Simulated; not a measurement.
# Li2O (Fm-3m): V_O, q = +2

Aim: the structure, spin and electronic states of V_O in Li2O (Fm-3m) with charge +2. The model is a cell of 48 host atoms with 1 O taken out.

Calculated with an electronic-structure code; plane-wave PAW DFT, PBE; relaxation of a defect supercell at fixed charge in a uniform background.

### 1. Set-up

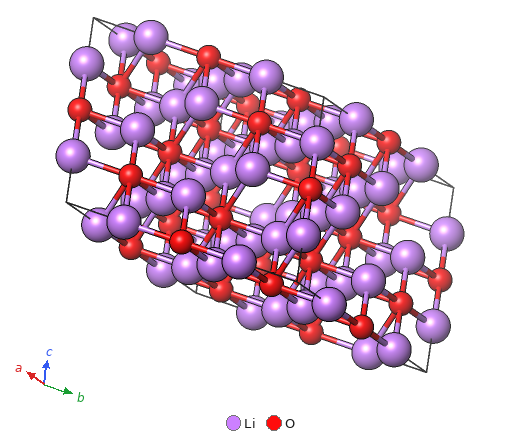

The cell as given, from a free direction (lithium purple, oxygen red). Some periodic images of atoms are drawn too.

The cell holds 47 atoms: 32 Li and 15 O. Its edges and angles: a = 8.012 Å, b = 8.012 Å, c = 8.012 Å, α = 109.5°, β = 109.5°, γ = 109.5°. It derives from Li2O (space group Fm-3m). Nearest the centre at fractional (0.500, 0.250, 0.250): Li25 at 2.00 Å, Li31 at 2.00 Å, Li22 at 2.00 Å, Li26 at 2.00 Å, Li5 at 2.00 Å, Li14 at 2.00 Å, Li11 at 2.00 Å, Li10 at 2.00 Å. The cell carries charge +2.

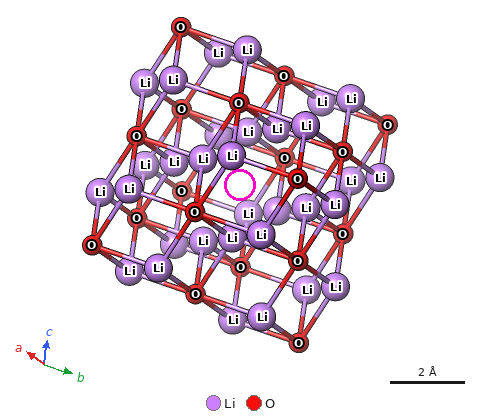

The atoms within 5 Å of the centre. A ring marks the centre wherever it is empty.

Known beforehand: the electronic dielectric constant, 2.94, and the static one, 7.44, from a response run on this crystal (DFPT, PBEsol) at that run's own cell.

The cell's shortest repeat is 8.0 Å.

### 2. Geometry, PBE

Each atom starts 0.05 Å or so off its site in a random direction: a symmetric start keeps its symmetry, and would miss off-centre moves and Jahn–Teller distortions. Forces are taken at the zone centre alone. The cell holds 2 electrons fewer than the neutral one, with a uniform background that keeps it neutral on the whole.

A first try with fixed occupations did not converge (100 cycles in all, 7.8 s). This run has a Fermi–Dirac width of 0.01 eV.

Contents of qp2.relax_smeared/input.yaml:

```yaml
crystal:
  lattice:
    - [-4.62568271, 4.62568271, 4.62568271]
    - [4.62568271, -4.62568271, 4.62568271]
    - [4.62568271, 4.62568271, -4.62568271]
  atoms:
    - { symbol: Li, position: [0.0, 0.0, 0.25] }
    - { symbol: Li, position: [0.0, 0.25, 0.0] }
    - { symbol: Li, position: [0.0, 0.5, 0.75] }
    - { symbol: Li, position: [0.0, 0.75, 0.5] }
    - { symbol: Li, position: [0.25, 0.0, 0.0] }
    - { symbol: Li, position: [0.25, 0.25, 0.75] }
    - { symbol: Li, position: [0.25, 0.5, 0.5] }
    - { symbol: Li, position: [0.25, 0.75, 0.25] }
    - { symbol: Li, position: [0.5, 0.0, 0.75] }
    - { symbol: Li, position: [0.5, 0.25, 0.5] }
    - { symbol: Li, position: [0.5, 0.5, 0.25] }
    - { symbol: Li, position: [0.5, 0.75, 0.0] }
    - { symbol: Li, position: [0.75, 0.0, 0.5] }
    - { symbol: Li, position: [0.75, 0.25, 0.25] }
    - { symbol: Li, position: [0.75, 0.5, 0.0] }
    - { symbol: Li, position: [0.75, 0.75, 0.75] }
    - { symbol: Li, position: [0.0, 0.0, 0.75] }
    - { symbol: Li, position: [0.0, 0.25, 0.5] }
    - { symbol: Li, position: [0.0, 0.5, 0.25] }
    - { symbol: Li, position: [0.0, 0.75, 0.0] }
    - { symbol: Li, position: [0.25, 0.0, 0.5] }
    - { symbol: Li, position: [0.25, 0.25, 0.25] }
    - { symbol: Li, position: [0.25, 0.5, 0.0] }
    - { symbol: Li, position: [0.25, 0.75, 0.75] }
    - { symbol: Li, position: [0.5, 0.0, 0.25] }
    - { symbol: Li, position: [0.5, 0.25, 0.0] }
    - { symbol: Li, position: [0.5, 0.5, 0.75] }
    - { symbol: Li, position: [0.5, 0.75, 0.5] }
    - { symbol: Li, position: [0.75, 0.0, 0.0] }
    - { symbol: Li, position: [0.75, 0.25, 0.75] }
    - { symbol: Li, position: [0.75, 0.5, 0.5] }
    - { symbol: Li, position: [0.75, 0.75, 0.25] }
    - { symbol: O, position: [0.0, 0.0, 0.0] }
    - { symbol: O, position: [0.0, 0.25, 0.75] }
    - { symbol: O, position: [0.0, 0.5, 0.5] }
    - { symbol: O, position: [0.0, 0.75, 0.25] }
    - { symbol: O, position: [0.25, 0.0, 0.75] }
    - { symbol: O, position: [0.25, 0.25, 0.5] }
    - { symbol: O, position: [0.25, 0.5, 0.25] }
    - { symbol: O, position: [0.25, 0.75, 0.0] }
    - { symbol: O, position: [0.5, 0.0, 0.5] }
    - { symbol: O, position: [0.5, 0.25, 0.25] }
    - { symbol: O, position: [0.5, 0.5, 0.0] }
    - { symbol: O, position: [0.5, 0.75, 0.75] }
    - { symbol: O, position: [0.75, 0.0, 0.25] }
    - { symbol: O, position: [0.75, 0.25, 0.0] }
    - { symbol: O, position: [0.75, 0.5, 0.75] }
    - { symbol: O, position: [0.75, 0.75, 0.5] }
  supercell: [1, 1, 1]
  defects: [{ vacancy: 41 }]
total_charge: 2
basis:
  ecutwfc: 420
  xc_grid: 2
hamiltonian:
  xc: pbe
  pseudopotentials: { kind: paw, paw: { folder: soft_1 } }
kpoints:
  mp_grid: { grid: [1, 1, 1] }
scf:
  occupations: { method: fermi_dirac, width: 0.01 }
  max_iter: 100
output:
  forces: true
  charged_corrections:
    epsilon: 2.94
    static_epsilon: 7.44
    defect_position: [0.5, 0.25, 0.25]
relax:
  f_tol: 0.02
  max_steps: 60
  random_displacement: { amplitude: 0.05, seed: 653 }
checkpoint:
  write: "../qp2.relax_smeared.run"
  compress: false
  write_wavefunctions: true
  write_every: 100000
```

Run with:

```
> dft run input.yaml --threads 4 --pin off --max-ram 17899MiB --backend cpu --events-out ev --progress --plain --runs-dir out
```

Numbers of over 12 decimals in the logs are rounded to 6 here.

Log:

```text
[... repeated set-up lines and file paths are left out, and long positions are rounded to six places ...]
Engine: dft, aarch64-unknown-linux-gnu
Pseudopotentials: kind: paw
Pseudopotential: Li, paw, valence charge 3, recommended cutoff 420 eV (normal), soft_1/Li.paw
Pseudopotential: O, paw, valence charge 6, recommended cutoff 420 eV (normal), soft_1/O.paw
Functional definition: PBE
  parameter kappa = 0.804
  parameter beta = 0.066725
  exchange = pbe_x(kappa = kappa, mu = beta*pi^2/3)
  correlation = pbe_c(beta = beta)
Crystal: 47 atoms, lattice volume = 395.902 Å³
Basis set: ecut = 420 eV, 7803 PW (Γ), exchange–correlation on 108×108×108 points (8 copies of the dense FFT grid, shifted against one another)
Bands: 139, of which v1, the nominal top of the filled ones, is band 92 counted from 1 (91 counted from 0)
Symmetry: 1 space group operations
k-points: 1
Non-local potential: Li, projectors of the file, l = 0: 3, l = 1: 2, l = 2: 1
Non-local potential: O, projectors of the file, l = 0: 2, l = 1: 2, l = 2: 1
PAW form: soft (Blöchl's): semilocal exchange-correlation on the pseudo side does not see the compensation charge
PAW one-centre angular grid: Li, 110 points (default); XC on 96 Gauss nodes
PAW one-centre angular grid: O, 110 points (default); XC on 64 Gauss nodes
Initial density: superposition of atomic densities (chi_scale 0.1, normalization cell, long waves kept (reshape's long-wave potential 0.35 eV rms))
Initial wavefunctions: pseudopotential atomic-orbital guess
Functional: x = pbe(κ = 0.804, μ = 0.219515), c = pbe(β = 0.066725)
SCF iter   1: F=—  HF=-15114.025832 eV  |F-HF|=—  |Δ(HF+E_count)|=         —  Δρ=5.78e-2  dr2=1.36e1  ethr=3.10e-3  ⟨swp⟩=5.0  Hψ=536  notcnv=0  defer=29
preconditioner: auto → Resta (q_TF=auto, 2.401 Å⁻¹)  ε∞=2.9  [insulator: Δε(μ)=1.566 eV  Ē_g=14.722 eV  σ=0.010 eV  W_gap=1.00  n_scr=86 (ndim 8)  ℏωp=20.4 eV  f_vac=0.000  D(μ)=0.00/eV (n_scr^D=0)  ε∞_Penn≈2.9]
SCF iter   2: F=—  HF=-15112.658276 eV  |F-HF|=—  |Δ(HF+E_count)|=    1.37e0  Δρ=3.44e-2  dr2=5.27e0  ethr=3.10e-3  ⟨swp⟩=2.0  Hψ=168  notcnv=0  defer=39
SCF iter   3: F=—  HF=-15113.486573 eV  |F-HF|=—  |Δ(HF+E_count)|=   8.28e-1  Δρ=2.74e-2  dr2=8.98e0  ethr=2.86e-3  ⟨swp⟩=3.0  Hψ=153  notcnv=0  defer=39
SCF iter   4: F=—  HF=-15113.163977 eV  |F-HF|=—  |Δ(HF+E_count)|=   3.23e-1  Δρ=2.47e-2  dr2=7.74e0  ethr=2.86e-3  ⟨swp⟩=1.0  Hψ=160  notcnv=0  defer=39
SCF iter   5: F=—  HF=-15112.758041 eV  |F-HF|=—  |Δ(HF+E_count)|=   4.06e-1  Δρ=5.62e-3  dr2=1.03e-1  ethr=2.86e-3  ⟨swp⟩=1.0  Hψ=100  notcnv=0  defer=39
SCF iter   6: F=—  HF=-15112.757867 eV  |F-HF|=—  |Δ(HF+E_count)|=   1.73e-4  Δρ=3.95e-3  dr2=1.94e-1  ethr=5.61e-5  ⟨swp⟩=2.0  Hψ=167  notcnv=0  defer=39
SCF iter   7: F=—  HF=-15112.746453 eV  |F-HF|=—  |Δ(HF+E_count)|=   1.14e-2  Δρ=1.85e-3  dr2=3.37e-2  ethr=5.61e-5  ⟨swp⟩=2.0  Hψ=107  notcnv=0  defer=39
SCF iter   8: F=—  HF=-15112.744465 eV  |F-HF|=—  |Δ(HF+E_count)|=   1.99e-3  Δρ=6.75e-4  dr2=1.14e-3  ethr=1.83e-5  ⟨swp⟩=2.0  Hψ=107  notcnv=0  defer=39
SCF iter   9: F=—  HF=-15112.744435 eV  |F-HF|=—  |Δ(HF+E_count)|=   2.98e-5  Δρ=4.82e-4  dr2=3.02e-3  ethr=6.18e-7  ⟨swp⟩=2.0  Hψ=146  notcnv=0  defer=39
SCF iter  10: F=—  HF=-15112.744471 eV  |F-HF|=—  |Δ(HF+E_count)|=   3.52e-5  Δρ=5.31e-4  dr2=4.25e-3  ethr=6.18e-7  ⟨swp⟩=1.0  Hψ=100  notcnv=0  defer=39
SCF iter  11: F=—  HF=-15112.744407 eV  |F-HF|=—  |Δ(HF+E_count)|=   6.35e-5  Δρ=3.03e-4  dr2=1.16e-3  ethr=6.18e-7  ⟨swp⟩=1.0  Hψ=100  notcnv=0  defer=39
SCF iter  12: F=—  HF=-15112.744404 eV  |F-HF|=—  |Δ(HF+E_count)|=   3.33e-6  Δρ=2.87e-4  dr2=1.13e-3  ethr=6.18e-7  ⟨swp⟩=1.0  Hψ=100  notcnv=0  defer=39
SCF iter  13: F=—  HF=-15112.744381 eV  |F-HF|=—  |Δ(HF+E_count)|=   2.27e-5  Δρ=7.27e-5  dr2=7.32e-5  ethr=6.14e-7  ⟨swp⟩=1.0  Hψ=100  notcnv=0  defer=39
SCF iter  14: F=-15112.744378 eV  HF=-15112.744380 eV  |F-HF|=1.59e-6  |Δ(HF+E_count)|=   1.41e-6  Δρ=1.31e-5  dr2=2.37e-6  ethr=5.43e-9  ⟨swp⟩=2.0  Hψ=286  notcnv=0
SCF 1 converged in 14 iterations: F = -15112.744378 eV  dr2 = 2.37e-6
  greatest PAW one-centre occupation: 1.000 electrons in one spin orbital (limit 2), on the Li atom at site 29 (counted from 0), in its partial waves of l = 0
relax step   1: F+E_penalty+E_count = -15112.74437813 eV  Δ(F+E_penalty+E_count) = +0.000e0 eV  max|allowed force component| = 1.454e0 eV/Å  Δτ_max = 0.0000 Å  (14 SCF iters, dr2 threshold 1.00e-5 eV, accepted)
[... the SCF cycles and remarks between the steps are left out from here to the last step ...]
relax step   2: F+E_penalty+E_count = -15115.28828852 eV  Δ(F+E_penalty+E_count) = -2.544e0 eV  max|allowed force component| = 7.648e-1 eV/Å  Δτ_max = 0.1914 Å  (6 SCF iters, dr2 threshold 1.00e-4 eV, accepted)
relax step   3: F+E_penalty+E_count = -15116.07200949 eV  Δ(F+E_penalty+E_count) = -7.837e-1 eV  max|allowed force component| = 1.683e-1 eV/Å  Δτ_max = 0.2000 Å  (6 SCF iters, dr2 threshold 3.66e-5 eV, accepted)
relax step   4: F+E_penalty+E_count = -15116.11348455 eV  Δ(F+E_penalty+E_count) = -4.148e-2 eV  max|allowed force component| = 1.623e-2 eV/Å  Δτ_max = 0.0497 Å  (6 SCF iters, dr2 threshold 1.77e-6 eV, accepted)
iter 1 solved again at ethr=9.51e-10 eV; its pass at ethr=3.10e-3 eV (dr2=1.75e-6 eV) is discarded
SCF iter   1: F=—  HF=-15116.113478 eV  |F-HF|=—  |Δ(HF+E_count)|=         —  Δρ=1.85e-5  dr2=1.75e-6  ethr=9.51e-10  ⟨swp⟩=1.0  Hψ=383  notcnv=0  defer=43
SCF iter   2: F=—  HF=-15116.113483 eV  |F-HF|=—  |Δ(HF+E_count)|=   4.63e-6  Δρ=1.09e-5  dr2=9.54e-7  ethr=9.51e-10  ⟨swp⟩=2.0  Hψ=129  notcnv=0  defer=43
SCF iter   3: F=—  HF=-15116.113485 eV  |F-HF|=—  |Δ(HF+E_count)|=   2.89e-6  Δρ=1.10e-5  dr2=4.42e-7  ethr=5.19e-10  ⟨swp⟩=2.0  Hψ=153  notcnv=0  defer=43
SCF iter   4: F=-15116.113486 eV  HF=-15116.113486 eV  |F-HF|=1.96e-8  |Δ(HF+E_count)|=   4.06e-7  Δρ=2.47e-6  dr2=1.69e-8  ethr=5.43e-11  ⟨swp⟩=2.0  Hψ=390  notcnv=0
SCF 5 converged in 4 iterations: F = -15116.113486 eV  dr2 = 1.69e-8
relax step   5: F+E_penalty+E_count = -15116.11348587 eV  Δ(F+E_penalty+E_count) = -1.316e-6 eV  max|allowed force component| = 1.644e-2 eV/Å  Δτ_max = 0.0000 Å  (4 SCF iters, accepted)
NSCF: frozen V_eff on 1 k-points
the band table was solved once a step of the walk had ended and its energy, with any forces and stress, was formed, with the checks that follow a solve (708 applications of the Hamiltonian). They found nothing against the state; [...]
SCF converged after 4 iterations
Free energy (F): -15116.113486 eV
Harris-Foulkes:  -15116.113486 eV  (|F-HF|=1.96e-8)
Internal energy: -15116.113486 eV  (E = F + TS)
E sigma→0 (E₀):  -15116.113486 eV
Fermi energy:    4.090723 eV
--- Per-component energies (eV) ---
  E_band       = -2789.649900
  E_kinetic    = 3095.664230
  E_local      = -9650.687892  (includes V_loc(G=0)·N_el)
  E_nonlocal   = 166.942686
  E_hartree    = 3287.969977
  E_xc         = -1379.686121
  E_vxc        = -1765.542067  (∫ρ·V_xc dr)
  E_paw        = -3213.537703  (= ΣΔE_a)
  E_vpaw       = -1211.983363  (= ΣTr[D̂ρ^β])
  E_aug_tail   = 0.020488  (compensation charges beyond the density's cutoff)
  E_ewald      = -7422.799151
  E_smearing   = -0.000000  (= −TS)
  E_closure    = 0.000000  (closes the sum)
  E_deformation_potential = 33.928679  (in the stress; not in F)
  Σ components = -15116.113486   (vs F -15116.113486, Δ=0.00e0)
--- Forces (eV/Å), atoms counted from 1 ---
  atom   1  Li     0.00520646    -0.00007772     0.00462248
  atom   2  Li     0.00284577     0.00376323    -0.00110202
  [... 2 atoms left out ...]
  atom   5  Li     0.00979914     0.00983124     0.01059047
  [... 4 atoms left out ...]
  atom  10  Li    -0.01093637    -0.01000536     0.01057748
  atom  11  Li    -0.01099748     0.00897745    -0.01192303
  [... 2 atoms left out ...]
  atom  14  Li     0.00929678    -0.01019807    -0.00863228
  [... 7 atoms left out ...]
  atom  22  Li    -0.01643621     0.01142288     0.01055948
  [... 2 atoms left out ...]
  atom  25  Li     0.01309252    -0.00712481     0.01010987
  atom  26  Li     0.01234155     0.00786407    -0.01249161
  [... 4 atoms left out ...]
  atom  31  Li    -0.01100971    -0.01141731    -0.01071369
  [... 9 atoms left out ...]
  atom  41  O     -0.00144825     0.01081267    -0.00789298
  [... 2 atoms left out ...]
  atom  44  O     -0.01311283     0.00968680    -0.00109746
  [... 3 atoms left out ...]
  max |Σ_I F_I| component: 3.18e-5 eV/Å
--- Charged-cell corrections in eV (Makov–Payne, q = +2.000 e, ε = 7.440) ---
  F (periodic)     = -15116.113486  (uncorrected; the corrections below are reported, never added to it)
  E_corr1          = +1.522695  (monopole, q²α_M/2εL)
  F Makov-Payne    = -15114.590791  (F + E_corr1; no measured alignment; for a localised charge, not one spread in a band: unchecked)
  no potential alignment in this run, which stands beside a crystal: run the host's input off dft write-host-input, and read the two finished runs by dft place-levels (neither reads a slab, a wire or a sheet, whose cell leaves a vacuum)
--- Band table (eV) ---
  k-point 0: bands = ["-40.2913", "-40.2593", "-40.2588", "-40.2584", [... 131 left out ...] "16.1008", "16.1014", "16.1026", "16.1074"]
--- Relaxed structure (5 steps of the walk, 5 accepted, 0 SCFs on fresh bases) ---
  F+E_penalty+E_count = -15116.11348587 eV   max|allowed force component| = 1.644e-2 eV/Å
  atoms:
    - { symbol: Li, position: [-0.004027, -0.007561, 0.248707] }
    - { symbol: Li, position: [-0.003932, 0.248440, -0.006968] }
    [... 2 atoms left out ...]
    - { symbol: Li, position: [0.209833, -0.040250, -0.039761] }
    [... 4 atoms left out ...]
    - { symbol: Li, position: [0.498816, 0.248631, 0.538103] }
    - { symbol: Li, position: [0.498830, 0.537762, 0.249148] }
    [... 2 atoms left out ...]
    - { symbol: Li, position: [0.787964, 0.248710, 0.249278] }
    [... 7 atoms left out ...]
    - { symbol: Li, position: [0.209460, 0.248868, 0.249313] }
    [... 2 atoms left out ...]
    - { symbol: Li, position: [0.498771, -0.040643, 0.249000] }
    - { symbol: Li, position: [0.499009, 0.248700, -0.039967] }
    [... 4 atoms left out ...]
    - { symbol: Li, position: [0.788089, 0.537987, 0.538397] }
    [... 9 atoms left out ...]
    - { symbol: O, position: [0.498802, 0.000206, 0.497646] }
    [... 2 atoms left out ...]
    - { symbol: O, position: [0.747365, 0.000213, 0.249200] }
    [... 3 atoms left out ...]
```

Wall time 6.5 s (4 threads of Arm Neoverse V2, shared host); peak memory 0.49 GiB.

Relaxation path:

```tsv
step	energy less that of the first step (eV)	largest force component (eV/Å)
1	0.0000	1.4544
2	-2.5439	0.7648
3	-3.3276	0.1683
4	-3.3691	0.0162
5	-3.3691	0.0164
```

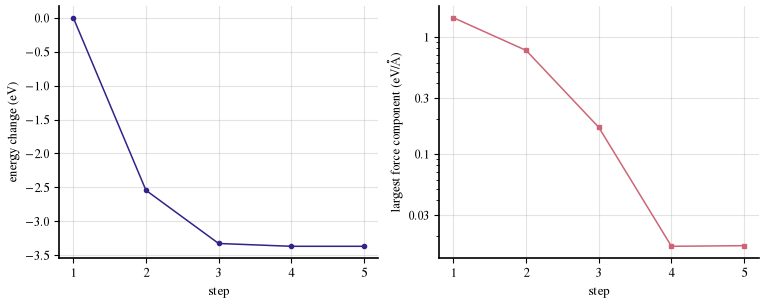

Energy and largest force along the relaxation.

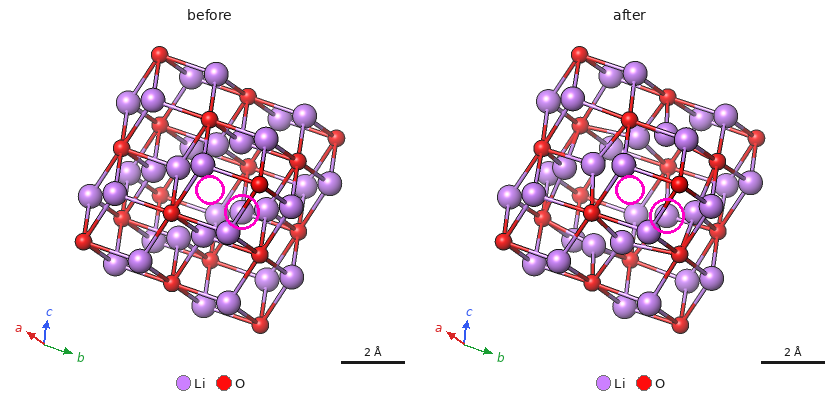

Before and after: the atoms that start within 5 Å of the centre. Li22, which moves most, is ringed if it is among them. A ring with no atom in it marks the empty centre.

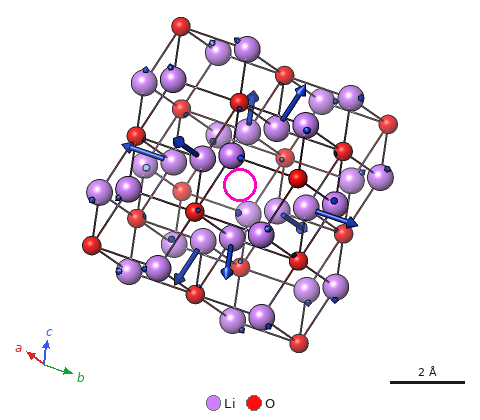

Displacements in the relaxation from the typed sites near the centre, exaggerated, the mean shift taken out; the longest in the cell stands for 0.32 Å. A ring marks the centre wherever it is empty.

The atoms that moved most (Å, from the sites as typed, ahead of the random displacement, the mean shift of all atoms taken out):

```tsv
atom	dx	dy	dz	length
Li22	0.184	-0.182	-0.182	0.317
Li25	-0.182	0.181	-0.182	0.314
Li31	0.182	0.181	0.182	0.314
Li26	-0.182	-0.180	0.182	0.314
Li11	0.181	-0.181	0.181	0.313
Li14	-0.180	0.181	0.180	0.313
Li10	0.180	0.180	-0.181	0.312
Li5	-0.180	-0.180	-0.181	0.312
```

The largest force component ends at 0.0164 eV/Å, within the tolerance of 0.02 eV/Å. The energy fell by 3.37 eV, counted from the randomly displaced start.

The atoms nearest to the centre after the run:

```tsv
atom	distance (Å)
Li31	2.309
Li11	2.311
Li14	2.313
Li10	2.315
Li26	2.317
Li25	2.323
Li22	2.323
Li5	2.324
```

### 3. A series in grids and precision

Contents of qp2.x1r4auto/input.yaml:

```yaml
crystal:
  checkpoint: "../qp2.relax_smeared.run"
  host: checkpoint
total_charge: 2
basis:
  ecutwfc: 420
  xc_grid: 1
  ecutrho_ratio: 4
  precision: auto
hamiltonian:
  xc: pbe
  pseudopotentials: { kind: paw, paw: { folder: soft_1 } }
kpoints:
  mp_grid: { grid: [1, 1, 1] }
scf:
  occupations: { method: fermi_dirac, width: 0.01 }
  max_iter: 100
output:
  forces: true
  charged_corrections:
    epsilon: 2.94
    static_epsilon: 7.44
    defect_position: [0.5, 0.25, 0.25]
  eigenvalues: true
checkpoint:
  write: "../qp2.x1r4auto.run"
  compress: false
  write_wavefunctions: false
  write_every: 100000
```

Single points on the same structure, on Arm Neoverse V2, shared host:

```tsv
setting	threads	energy less the last (eV)	largest force (eV/Å)	SCF cycles	time	peak memory (GiB)
xc_grid 1 ecutrho_ratio 4 precision auto	4	-0.0010	0.016	9	1.7 s	0.44
xc_grid 2 ecutrho_ratio 4 precision auto	4	-0.0011	0.016	9	1.9 s	0.48
xc_grid 3 ecutrho_ratio 4 precision auto	4	-0.0012	0.016	9	2.4 s	0.57
xc_grid 2 ecutrho_ratio 6 precision auto	4	-0.0011	0.016	9	2.2 s	0.62
xc_grid 2 ecutrho_ratio 9 precision auto	4	-0.0012	0.016	9	2.7 s	0.77
xc_grid 2 ecutrho_ratio 4 precision f64	4	-0.0011	0.016	9	2.3 s	0.45
xc_grid 1 ecutrho_ratio 3 precision auto	4	0.0000	0.016	9	2 s	0.42
```

### 4. Outcome

| Item | Value |
| --- | --- |
| charge | +2 |
| total moment | none, the run has no spin polarisation |
| energy gained in the first finished relaxation of this state as set up | 3.37 eV, from the randomly displaced start |
| largest displacement from the ideal sites | 0.32 Å |
| atoms nearest to the centre | Li 2.31, Li 2.31, Li 2.31, Li 2.32, Li 2.32, Li 2.32, Li 2.32, Li 2.32 Å |

At charge +2 the cell relaxes by 3.37 eV from its start (a figure that depends in part on that start) in its first finished relaxation; after the last one (PBE) atoms stand up to 0.32 Å from the ideal sites. The energy fell by 3.369 eV from the randomly displaced start; against the sites as typed, Li22 ends farthest off, by 0.32 Å, once the mean shift is taken out. Fixed occupations did not converge here, and a width of 0.01 eV did. The character of the states at the filling edge was not obtained, because no run with that analysis finished for this charge. Limits: sampling at the zone centre alone can move energies of charged and open-shell states by tenths of an eV or more in cells of this size; the images are only 8.0 Å apart; PBE makes the gap too small and tends to spread out bound carriers.

[Logs are printed without paths, hosts, clocks, repeated set-up lines and the standing remarks that a program may print on its own settings, such as how far it seeks lower states.]

[Hosts, paths, dates, database ids (printed as entryN), source tags and the programs' standing remarks are cut or masked in the printed files.]

[A defect's name tells the site on which it was built; relaxed atoms can leave that site.]

[For some hosts the program warned that the k-mesh of the response run may be too coarse for force constants and the static dielectric constant; such warnings are not shown here.]
